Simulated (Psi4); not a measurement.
**AlCl (aluminium monochloride) at B3LYP/6-31G(d) (spherical functions)**

What is the vertical singlet–triplet gap of AlCl (aluminium monochloride) at B3LYP/6-31G* (spherical functions)? 

The calculation is run with Psi4 1.11.

4 further runs of the same task are left out: 4 that didn't finish.

**What is known from experiment.**

For the free AlCl molecule, ultraviolet absorption in laser-ablated gas cooled by helium puts the A¹Π(v′=0) ← X¹Σ⁺(v=0) Q branch of Al³⁵Cl, a peak of overlapping lines, at 38237.4877 ± 0.0005 cm⁻¹ [1]. Laser-induced fluorescence in a cryogenic buffer-gas beam used the same Q transitions, at a nominal wavelength of 261.5 nm [2]. A Dunham fit to the absorption data, which cover only the 0–0 and 1–1 bands, gives a minimum-to-minimum energy Tₑ of 38253.22 ± 0.02 cm⁻¹ [1]. The Q-branch peak lies about 16 cm⁻¹ below this, chiefly because the zero-point energy is smaller in the A state.

For the A state, the fit gives harmonic frequencies ωₑ of 452.54 ± 0.05 cm⁻¹ (Al³⁵Cl) and 447.19 ± 0.05 cm⁻¹ (Al³⁷Cl) [1]; anharmonicity puts the fundamentals about 11 cm⁻¹ lower. The rotational constants Bₑ are 0.24535 ± 0.00002 and 0.23958 ± 0.00002 cm⁻¹, respectively [1]. The equilibrium bond length is reported as 2.1220 Å [1], but Bₑ implies a bond about 0.002 Å longer, so the third decimal is doubtful.

For the a³Π₁ state, two experimental Tₑ values quoted from earlier work are 24593.84 and 24855.46 cm⁻¹ [1]. Their difference is close to the zero-point energy of the triplet state, so the higher value may refer to its v=0 level, counted from the ground-state minimum, rather than to its own minimum. The same two experiments give a³Π₁–a³Π₀ splittings of 65.84 and 62.36 cm⁻¹, and a³Π₂–a³Π₁ splittings of 64.16 and 64.29 cm⁻¹ [1]; the spread is thus much larger for the lower interval.

Sources

[1] "Spectroscopy on the $A^1\Pi \leftarrow X^1\Sigma^+$ Transition of Buffer-Gas Cooled AlCl" (2021, arXiv:2105.01211)
[2] "Low Duty Cycle Pulsed UV Technique for Spectroscopy of Aluminum Monochloride" (2024, arXiv:2406.03483)

This is context; the session makes no direct comparison.

**1. The structure to begin with**

AlCl: 2 atoms, total charge 0, spin state singlet. SMILES: `[Al][Cl]`. Geometry: the measured bond length.

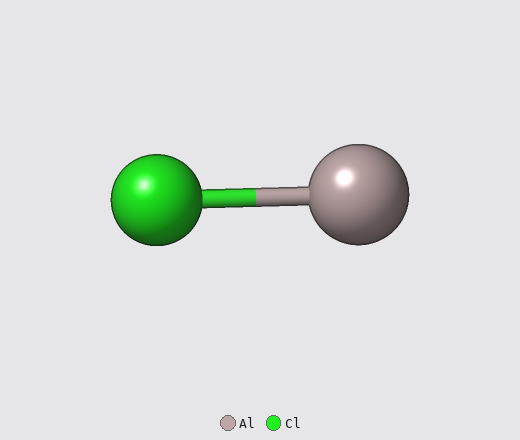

Viewed from a chosen angle; aluminium light grey, chlorine green.

**2. Energy and gradient at B3LYP/6-31G(d) (spherical functions)**

calc.py reads:

```python
import psi4

psi4.set_memory('1600 MB')
psi4.set_num_threads(1)
psi4.set_output_file('alcl.out', False)

geom = psi4.geometry("""
0 1
Al     0.000000     0.000000     0.000000
Cl     0.000000     0.000000     2.130113
symmetry c1
""")

psi4.set_options({
    'basis': '6-31G*',
    'puream': True,
    'e_convergence': 1e-09,
    'd_convergence': 1e-08,
    'scf_type': 'pk',
    'dft_radial_points': 99,
    'dft_spherical_points': 590,
})

e = psi4.gradient("b3lyp", molecule=geom)
print('gradient / Eh bohr^-1')
print(e.np.round(6))
```

Command:

```bash
python calc.py
```

alcl.out:

```text
[...]
  Running in c1 symmetry.
[...]
  Nuclear repulsion =   54.902328448335837
[...]
  Multiplicity = 1
[...]
  Nalpha       = 15
  Nbeta        = 15
[...]
    Number of basis functions: 36
[...]
   @RKS iter   1:  -702.64210917031721   -2.90766e-01   6.75358e-03 ADIIS/DIIS
[...]
   @RKS iter   9:  -702.68204801549564   -1.13687e-12   1.76254e-09 DIIS
[...]
    Orbital Energies [Eh]
    ---------------------
    Doubly Occupied:
       1A   -101.503817     2A    -56.075015     3A     -9.438585
       4A     -7.196360     5A     -7.194283     6A     -7.194283
       7A     -4.165968     8A     -2.718712     9A     -2.718712
      10A     -2.715354    11A     -0.803341    12A     -0.407063
      13A     -0.327421    14A     -0.327421    15A     -0.250897
[...]
  @RKS Final Energy:  -702.68204801549564
   => Energetics <=
    Nuclear Repulsion Energy =             54.9023284483358367
    One-Electron Energy =               -1082.1948321294883044
    Two-Electron Energy =                 362.4077537782036416
    DFT Exchange-Correlation Energy =     -37.7972981125467129
    Empirical Dispersion Energy =           0.0000000000000000
    VV10 Nonlocal Energy =                  0.0000000000000000
    Total Energy =                       -702.6820480154956385
[...]
 Multipole Moments:
 ------------------------------------------------------------------------------------
     Multipole            Electronic (a.u.)      Nuclear  (a.u.)        Total (a.u.)
 ------------------------------------------------------------------------------------
 L = 1.  Multiply by 2.5417464519 to convert [e a0] to [Debye]
 Dipole X            :         -0.0000000            0.0000000           -0.0000000
 Dipole Y            :         -0.0000000            0.0000000           -0.0000000
 Dipole Z            :         -0.8851358            0.2658241           -0.6193117
 Magnitude           :                                                    0.6193117
[...]
  -Total Gradient:
     Atom            X                  Y                   Z
    ------   -----------------  -----------------  -----------------
       1       -0.000000000000     0.000000000000     0.010445910089
       2        0.000000000000     0.000000000000    -0.010441482182
[...]
```

The script printed:

```text
gradient / Eh bohr^-1
[[-0.        0.        0.010446]
 [ 0.        0.       -0.010441]]
```

Wall time 11 s (1 thread of Intel Xeon at 2.50GHz (Skylake/Cascade Lake), shared host); peak memory 0.31 GiB.

**3. The triplet**

alcl.dat reads:

```
memory 1600 MB

molecule molecule1 {
  0 3
  Al     0.00000000     0.00000000     0.00000000
  Cl     0.00000000     0.00000000     4.02533018
  units bohr
  symmetry c1
}

set globals {
  reference            uks
  puream               true
  e_convergence        1e-09
  d_convergence        1e-08
  scf_type             pk
  dft_radial_points    99
  dft_spherical_points 590
  maxiter              100
}

e, wfn = gradient('b3lyp/6-31G*', return_wfn=True)
```

Command:

```bash
psi4 -n 1 alcl.dat alcl.out
```

alcl.out:

```text
[...]
  Running in c1 symmetry.
[...]
  Nuclear repulsion =   54.902328533953948
[...]
  Multiplicity = 3
[...]
  Nalpha       = 16
  Nbeta        = 14
[...]
    Number of basis functions: 36
[...]
   @UKS iter   1:  -702.53306086556904   -1.81718e-01   6.37833e-03 DIIS/ADIIS
[...]
   @UKS iter  10:  -702.56999531972303   -7.95808e-13   2.64099e-09 DIIS
[...]
   @S^2 Observed:                2.001401032E+00
[...]
    Orbital Energies [Eh]
    ---------------------
    Alpha Occupied:
       1A   -101.521560     2A    -56.104529     3A     -9.454517
       4A     -7.216017     5A     -7.209562     6A     -7.208706
       7A     -4.197071     8A     -2.751391     9A     -2.748863
      10A     -2.747742    11A     -0.817564    12A     -0.428206
      13A     -0.336897    14A     -0.336828    15A     -0.299769
      16A     -0.145091
    Alpha Virtual:
      17A     -0.089292    18A     -0.005329    19A      0.099450
      20A      0.154660    21A      0.161713    22A      0.185736
      23A      0.360398    24A      0.386387    25A      0.390771
[...]
  @UKS Final Energy:  -702.56999531972303
   => Energetics <=
    Nuclear Repulsion Energy =             54.9023285339539484
    One-Electron Energy =               -1081.5498357270612360
    Two-Electron Energy =                 361.8669234663585712
    DFT Exchange-Correlation Energy =     -37.7894115929744174
    Empirical Dispersion Energy =           0.0000000000000000
    VV10 Nonlocal Energy =                  0.0000000000000000
    Total Energy =                       -702.5699953197230343
[...]
 Multipole Moments:
 ------------------------------------------------------------------------------------
     Multipole            Electronic (a.u.)      Nuclear  (a.u.)        Total (a.u.)
 ------------------------------------------------------------------------------------
 L = 1.  Multiply by 2.5417464519 to convert [e a0] to [Debye]
 Dipole X            :         -0.0000000            0.0000000           -0.0000000
 Dipole Y            :          0.0000000            0.0000000            0.0000000
 Dipole Z            :         -1.0977306            0.2658241           -0.8319065
 Magnitude           :                                                    0.8319065
[...]
  -Total Gradient:
     Atom            X                  Y                   Z
    ------   -----------------  -----------------  -----------------
       1       -0.000000000000    -0.000000000000     0.002781807774
       2       -0.000000000000     0.000000000000    -0.002777547318
[...]
```

Wall time 15 s (1 thread of Intel Xeon at 2.50GHz (Skylake/Cascade Lake), shared host); peak memory 0.31 GiB.

**4. Outcome**

Level: B3LYP/6-31G* (spherical functions).

```
                                        quantity          value
                           singlet: total energy  -702.68205 Eh
                          singlet: dipole moment         1.57 D
                            singlet: HOMO energy       -6.83 eV
                            singlet: LUMO energy       -1.79 eV
                          singlet: HOMO–LUMO gap        5.04 eV
               singlet: largest force on an atom     0.537 eV/Å
                           triplet: total energy  -702.57000 Eh
                          triplet: dipole moment         2.11 D
     triplet: HOMO energy (highest over α and β)       -3.95 eV
                                   triplet: ⟨S²⟩          2.001
               triplet: largest force on an atom     0.143 eV/Å
vertical energy of the triplet above the singlet       3.049 eV
```

In words: At this shape the triplet lies 3.05 eV (70 kcal/mol) above the singlet. The largest force (singlet) is 0.54 eV/Å: the shape isn't a stationary point for this species at this level.
